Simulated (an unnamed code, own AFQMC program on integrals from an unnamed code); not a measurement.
# AlGeH+ (doublet): quantum Monte Carlo beside coupled cluster, cc-pVTZ, part 2 of 2

unnamed code, Gaussian basis, and an in-house AFQMC program on its integrals; all values are calculated; cc-pVTZ, frozen cores.

## 12. CCSDT(Q) on UHF

Input file in.yaml:

```yaml
crystal:
  periodic: [false, false, false]
  atoms:
    - {symbol: Ge, position_ang: [0.000000, -0.008053, 0.625302]}
    - {symbol: Al, position_ang: [0.000000, -0.029008, -1.669654]}
    - {symbol: H, position_ang: [0.000000, 1.356843, -0.369174]}
basis:
  gaussian: {orbitals: cc-pVTZ}
total_charge: 1
magnetization: {spin_polarized: true, initial_magnetization: 1}
correlation: {method: ccsdt_q, electrons: outside_noble_gas}
```

The run is started by

```sh
dft run in.yaml --threads 1 --pin off --events-out ev --progress --plain --max-ram 15360MiB --backend cuda --devices 0, --max-vram 18GiB
```

Output, cut to the lines that bear on the results:

```text
Functional definition: HF
  name "HF"
  cite "Fock, Z. Phys. 61, 126 (1930) doi:10.1007/BF01340294"
  parent pbe
[...]
1068 factors; integrals over basis functions are off by at most 2.4e-7 eV
[...]
mean field -63065.14273795 eV, -2317.6012485306 hartree, gradient 4.4e-6 eV, S^2 1.224924; 22 other end points of the search recorded, 0 dependent functions left out
determinant -63065.14273795 eV, -2317.6012485306 hartree, with singles and doubles -63069.38702744 eV, -2317.7572232923 hartree
determinant -63065.06795226 eV, -2317.5985002073 hartree, with singles and doubles -63069.22688553 eV, -2317.7513381857 hartree
determinant -63064.96041047 eV, -2317.5945481192 hartree, with singles and doubles -63069.12493814 eV, -2317.7475916885 hartree
determinant -63064.94665435 eV, -2317.5940425914 hartree, with singles and doubles -63069.41037011 eV, -2317.7580811197 hartree
[...]
determinant -63064.96041047 eV, -2317.5945481192 hartree, with singles and doubles -63069.02784415 eV, -2317.7440235500 hartree
determinant -63064.94665435 eV, -2317.5940425914 hartree, with singles and doubles -63069.34181168 eV, -2317.7555616440 hartree
determinant -63064.93396806 eV, -2317.5935763786 hartree, with singles and doubles -63069.44010554 eV, -2317.7591738766 hartree
19 core orbitals not correlated: weight in the atoms' cores, before any rotation towards them, 1.000 or more for the frozen orbitals, at most 0.000 for the correlated occupied ones
reference -63065.14273795 eV, -2317.6012485306 hartree; 4, 3 occupied and 68, 69 virtual orbitals, 1068 factors
second order -3.22458156 eV of doubles, -0.00000000 eV of singles
cycle   1  -3.68965927 eV  change   -4.7e-1 eV  update   9.8e-2
[...]
cycle  26  -4.48991626 eV  change    1.2e-7 eV  update   2.7e-7
perturbative correction -0.02067686 eV, -0.0007598606 hartree
Total energy: -63069.65333106 eV, -2317.7670097702 hartree
```

It took 33 s on 1 × NVIDIA H100 80GB HBM3 with 1 thread of AMD EPYC 7R13 (Zen 3), shared host; peak host memory 1.7 GiB.

From the report: ⟨S²⟩ of the determinant 1.225 (pure doublet: 0.75); correlation -4.5106 eV; T1 0.104; largest double amplitude 0.15.

## 13. CCSD(T) on UHF

Edit in.yaml of step 12 so:

```diff
@@ -7,5 +7,5 @@
 basis:
-  gaussian: {orbitals: cc-pVTZ}
+  gaussian: {orbitals: def2-TZVPP}
 total_charge: 1
 magnetization: {spin_polarized: true, initial_magnetization: 1}
-correlation: {method: ccsdt_q, electrons: outside_noble_gas}
+correlation: {method: ccsd_t, electrons: outside_noble_gas}
```

The command is unchanged.

Output, cut to the lines that bear on the results:

```text
Functional definition: HF
  name "HF"
  cite "Fock, Z. Phys. 61, 126 (1930) doi:10.1007/BF01340294"
  parent pbe
[...]
656 factors; integrals over basis functions are off by at most 1.1e-3 eV
[...]
mean field -63063.96387973 eV, -2317.5579262901 hartree, gradient 4.1e-6 eV, S^2 1.224522; 20 other end points of the search recorded, 0 dependent functions left out
determinant -63063.96387973 eV, -2317.5579262901 hartree, with singles and doubles -63068.21215482 eV, -2317.7140475200 hartree
determinant -63063.88982146 eV, -2317.5552046988 hartree, with singles and doubles -63068.05380739 eV, -2317.7082283592 hartree
determinant -63063.78420085 eV, -2317.5513232131 hartree, with singles and doubles -63067.95192765 eV, -2317.7044843481 hartree
determinant -63063.76874735 eV, -2317.5507553075 hartree, with singles and doubles -63068.23687899 eV, -2317.7149561164 hartree
[...]
determinant -63063.88982146 eV, -2317.5552046988 hartree, with singles and doubles -63068.09788992 eV, -2317.7098483623 hartree
determinant -63063.78420085 eV, -2317.5513232131 hartree, with singles and doubles -63067.85243639 eV, -2317.7008281116 hartree
determinant -63063.76874735 eV, -2317.5507553075 hartree, with singles and doubles -63068.16370129 eV, -2317.7122668857 hartree
determinant -63063.75684445 eV, -2317.5503178839 hartree, with singles and doubles -63068.26536731 eV, -2317.7160030430 hartree
19 core orbitals not correlated: weight in the atoms' cores, before any rotation towards them, 1.000 or more for the frozen orbitals, at most 0.000 for the correlated occupied ones
reference -63063.96387973 eV, -2317.5579262901 hartree; 4, 3 occupied and 81, 82 virtual orbitals, 656 factors
second order -3.22983629 eV of doubles, -0.00000000 eV of singles
cycle   1  -4.18406230 eV  change    5.5e-7 eV  update   5.9e-6
perturbative correction -0.24849236 eV, -0.0091319260 hartree
Total energy: -63068.39643439 eV, -2317.7208196695 hartree
```

Run time: 30 s. Hardware: 1 × NVIDIA H100 80GB HBM3 with 1 thread of AMD EPYC 7R13 (Zen 3), shared host; peak host memory 1.7 GiB.

From the report: ⟨S²⟩ of the determinant 1.225 (pure doublet: 0.75); correlation -4.4326 eV; T1 0.090; largest double amplitude 0.12.

## 14. CCSD(T) on UHF

Edit in.yaml of step 13 so:

```diff
@@ -7,3 +7,3 @@
 basis:
-  gaussian: {orbitals: def2-TZVPP}
+  gaussian: {orbitals: "def2-QZVPP.json"}
 total_charge: 1
```

Same command.

Output, cut to the lines that bear on the results:

```text
Functional definition: HF
  name "HF"
  cite "Fock, Z. Phys. 61, 126 (1930) doi:10.1007/BF01340294"
  parent pbe
[...]
1199 factors; integrals over basis functions are off by at most 1.1e-3 eV
[...]
mean field -63065.28766267 eV, -2317.6065744157 hartree, gradient 4.0e-6 eV, S^2 1.232675; 25 other end points of the search recorded, 0 dependent functions left out
determinant -63065.28766267 eV, -2317.6065744157 hartree, with singles and doubles -63069.74933885 eV, -2317.7705379913 hartree
determinant -63065.21529335 eV, -2317.6039148924 hartree, with singles and doubles -63069.59576863 eV, -2317.7648943899 hartree
determinant -63065.11334863 eV, -2317.6001684929 hartree, with singles and doubles -63069.74646357 eV, -2317.7704323267 hartree
determinant -63065.10482556 eV, -2317.5998552759 hartree, with singles and doubles -63069.50560713 eV, -2317.7615810157 hartree
[...]
determinant -63065.11334863 eV, -2317.6001684929 hartree, with singles and doubles -63069.61133794 eV, -2317.7654665513 hartree
determinant -63065.10482556 eV, -2317.5998552759 hartree, with singles and doubles -63069.33610876 eV, -2317.7553520656 hartree
determinant -63065.08712808 eV, -2317.5992049055 hartree, with singles and doubles -63069.64197401 eV, -2317.7665924062 hartree
determinant -63065.07390894 eV, -2317.5987191111 hartree, with singles and doubles -63069.81693220 eV, -2317.7730220011 hartree
19 core orbitals not correlated: weight in the atoms' cores, before any rotation towards them, 1.000 or more for the frozen orbitals, at most 0.000 for the correlated occupied ones
reference -63065.28766267 eV, -2317.6065744157 hartree; 4, 3 occupied and 166, 167 virtual orbitals, 1199 factors
second order -3.43744588 eV of doubles, -0.00000000 eV of singles
cycle   1  -4.33811049 eV  change    4.4e-7 eV  update   5.3e-6
perturbative correction -0.27178316 eV, -0.0099878470 hartree
Total energy: -63069.89755632 eV, -2317.7759848827 hartree
```

Run time: 51 s. Hardware: 1 × NVIDIA H100 80GB HBM3 with 1 thread of AMD EPYC 7R13 (Zen 3), shared host; peak host memory 1.7 GiB.

From the report: ⟨S²⟩ of the determinant 1.233 (pure doublet: 0.75); correlation -4.6099 eV; T1 0.091; largest double amplitude 0.12.

## 15. Phaseless AFQMC, CISD trial on UHF

It reads the integrals that the CCSD(T) run on this determinant wrote.

The run is started by

```sh
afqmc ham --method phaseless --trial cisd --walkers 1600 --populations 20 --least-time 60 --time-step 0.005 --steps-per-block 50 --equilibration-blocks 28 --max-blocks 4000 --target-error 0.00016 --factor-cut 1e-05 --start spin_pure --seed 7030 --release-times 0.24,0.51,0.99,1.62,2.4 --release-step 0.03 --release-every 3 --taylor-order 6
```

Output:

```text
orbitals 72  electrons 4 3  factors 516 of 582
reference energy -2317.60124802 Eh
CCSD correlation -0.15374011 Eh in 16 cycles, weight of the determinant in the CISD state 0.7644
energy of the start -2317.737584 Eh
 block  time / (1/Eh)  mean weight  energy / Eh
     1     0.250  1.0004  -2317.743992
     2     0.500  0.9999  -2317.748627
     3     0.750  1.0001  -2317.752014
     4     1.000  0.9999  -2317.754896
     5     1.250  1.0001  -2317.757149
     6     1.500  0.9999  -2317.758916
     7     1.750  0.9999  -2317.759767
     8     2.000  1.0000  -2317.760760
     9     2.250  1.0000  -2317.762257
    10     2.500  0.9997  -2317.764308
    11     2.750  1.0001  -2317.764984
    13     3.250  1.0001  -2317.765087
    15     3.750  1.0000  -2317.765704
    17     4.250  1.0000  -2317.766287
    19     4.750  1.0004  -2317.765363
    21     5.250  0.9998  -2317.766142
    23     5.750  0.9998  -2317.765370
    25     6.250  0.9999  -2317.765643
    27     6.750  0.9997  -2317.765920
    29     7.250  1.0002  -2317.765576
    31     7.750  1.0002  -2317.765446
    33     8.250  0.9997  -2317.765097
    35     8.750  1.0002  -2317.765823
    37     9.250  1.0001  -2317.766235
    39     9.750  0.9999  -2317.767173
    41    10.250  0.9998  -2317.767016
    43    10.750  1.0002  -2317.766198
    45    11.250  1.0002  -2317.765505
    47    11.750  1.0000  -2317.765702
    49    12.250  1.0002  -2317.764568
    51    12.750  0.9998  -2317.765647
    53    13.250  1.0000  -2317.766442
    55    13.750  1.0000  -2317.765282
    57    14.250  0.9999  -2317.765165
    59    14.750  0.9997  -2317.765321
    61    15.250  1.0002  -2317.765883
    63    15.750  1.0002  -2317.766209
    65    16.250  0.9998  -2317.768337
    67    16.750  1.0000  -2317.766054
    69    17.250  0.9998  -2317.766895
    71    17.750  0.9999  -2317.766717
    73    18.250  1.0001  -2317.766847
    75    18.750  1.0001  -2317.766884
    77    19.250  1.0001  -2317.766221
    79    19.750  0.9999  -2317.765528
    81    20.250  1.0003  -2317.765571
    83    20.750  1.0003  -2317.765480
    85    21.250  1.0003  -2317.764475
    87    21.750  1.0000  -2317.763718
    89    22.250  0.9995  -2317.764908
    91    22.750  0.9999  -2317.763693
    93    23.250  1.0000  -2317.766030
    95    23.750  0.9998  -2317.766499
    97    24.250  0.9997  -2317.764966
    99    24.750  0.9998  -2317.764450
   101    25.250  0.9999  -2317.764584
   103    25.750  1.0002  -2317.765673
   105    26.250  1.0001  -2317.764590
   107    26.750  1.0001  -2317.764400
   109    27.250  1.0000  -2317.764397
   111    27.750  0.9998  -2317.763734
   113    28.250  0.9998  -2317.764413
   115    28.750  1.0000  -2317.764987
   117    29.250  0.9999  -2317.764884
error from the spread of 20 populations
released: time / (1/Eh)  energy / Eh  error  mean overlap
  0.24  -2317.765776  0.000202  1.0000
  0.51  -2317.766262  0.000150  0.9964
  0.99  -2317.766539  0.000158  0.9929
  1.62  -2317.766532  0.000168  0.9943
  2.40  -2317.766797  0.000170  0.9858
energy -2317.765560 +/- 0.000147 Eh
```

Hardware: 1 × NVIDIA H100 80GB HBM3 with 2 threads of AMD EPYC 7R13 (Zen 3), shared host.

Energy -63069.6139 ± 0.0040 eV. The run doesn't count as converged. Caveats: constraint bias not in the error; halves of the run differ.

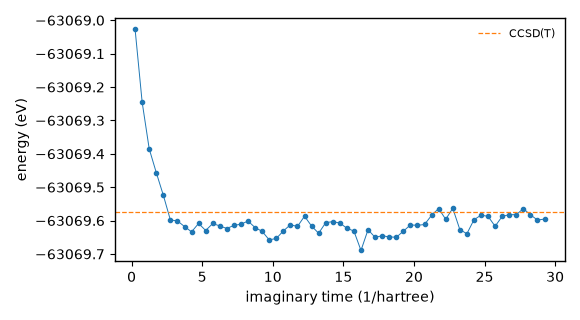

Block energies along the walk.

## 16. AFQMC on the ladder

On the ROHF determinant, counted from CCSDT(Q) (a yardstick, not exact):

```csv
level,energy (eV),from CCSDT(Q) (kJ/mol),statistical error (kJ/mol)
HF,-63064.8539,+462.9,
MP2,-63068.6405,+97.6,
CCSD,-63069.3456,+29.6,
CCSD(T),-63069.5952,+5.5,
CCSDT(Q),-63069.6520,0.0,
"Phaseless AFQMC, CISD trial, step 0.005, 1600 walkers",-63069.6100,+4.0,0.4
```

The functionals' totals stand on their own zeros and serve differences with other points: PBE -63111.137 eV; r2SCAN -63122.164 eV; PBE0 -63113.010 eV; B3LYP -63125.169 eV; wB97M-V -63119.737 eV; B2PLYP -63108.881 eV.

## 17. Outcome

This closing draws on all 2 parts.

| quantity | value |
| --- | --- |
| CCSD(T) on ROHF from CCSDT(Q) | +5.5 kJ/mol |
| Phaseless AFQMC, CISD trial on ROHF from CCSDT(Q) | +4.0 ± 0.4 kJ/mol |

**Reading.** On ROHF the phaseless walk with the CISD trial lies +4.0 kJ/mol from CCSDT(Q), 10 times its error bar. Error bars are statistical and leave out the constraint, the time step and what remains of the start.
